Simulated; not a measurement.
The calculation's input:

```
crystal:
  lattice:
    - [4.7301162494, 0.0, 0.0]
    - [-2.3650581247, 4.0964008348, 0.0]
    - [0.0, 0.0, 5.4859888261]
  atoms:
    - { symbol: Si, position: [0.4705729289, 0.0, 0.3333333333] }
    - { symbol: Si, position: [0.0, 0.4705729289, 0.6666666667] }
    - { symbol: Si, position: [0.5294270711, 0.5294270711, 0.0] }
    - { symbol: O, position: [0.4126348346, 0.2666388283, 0.2142498562] }
    - { symbol: O, position: [0.7333611717, 0.1459960063, 0.5475831895] }
    - { symbol: O, position: [0.8540039937, 0.5873651654, 0.8809165228] }
    - { symbol: O, position: [0.2666388283, 0.4126348346, 0.7857501438] }
    - { symbol: O, position: [0.1459960063, 0.7333611717, 0.4524168105] }
    - { symbol: O, position: [0.5873651654, 0.8540039937, 0.1190834772] }
basis:
  ecutwfc: 520.0
kpoints:
  mp_grid: { grid: [6, 6, 6] }
hamiltonian:
  xc: pbesol
  pseudopotentials: { kind: paw, paw: { folder: soft_1 } }
scf:
  occupations: { method: gaussian, width: 0.05 }
output:
  forces: true
  stress: true
  eigenvalues: true
  write_density: true
  write_potential: true
  elf: true
  volumetric_format: npy
```

Command:

```sh
dft run input.yaml --threads 2 --pin off --max-ram 4096MiB --backend cpu --events-out ev --progress --plain --runs-dir out
```

Below, planes, directions and counts refer to the conventional cell (a = 4.73 Å, b = 4.73 Å, c = 5.49 Å, α = 90.00°, β = 90.00°, γ = 120.00°).

Space group P3₁21; a point of a scan over the structure, not its minimum; not relaxed (largest force 1.5 eV/Å); computed pressure about 18 GPa in this cell; PAW files of the earlier set (soft_1).

Method: DFT PBEsol, scalar-relativistic, plane waves, PAW.

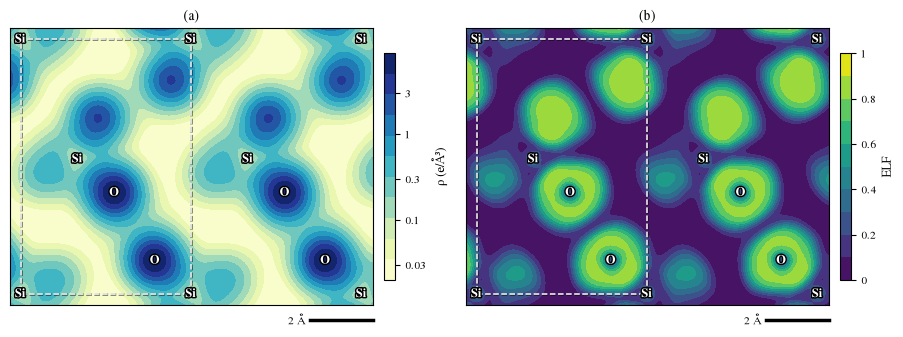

SiO₂. (a) valence electron density; (b) electron localisation function on the (110) plane of the conventional cell.

The density is the valence pseudo-density of a PAW calculation; it isn't the true density close to the nuclei.

What does the map show?

Answer. Atoms in the plane: Si and O. Atoms just off the plane (O, 0.5 Å away) can leave unmarked features too. Between the atoms the lowest density in this plane is 0.01 e/Å³. The ELF also peaks beside O, away from the bonds: lone-pair regions.

Does the calculation give a band gap?

Answer. It is gapped, with a Kohn–Sham gap of 6.3 eV on the k-point mesh, an upper bound to the gap of this method.

Timing: the PBEsol single point behind this (9 atoms in its input) took 21 s of wall time on 2 threads of Arm Neoverse N1, with a peak memory of 0.41 GiB. The host was shared with other jobs. The program was a development build.
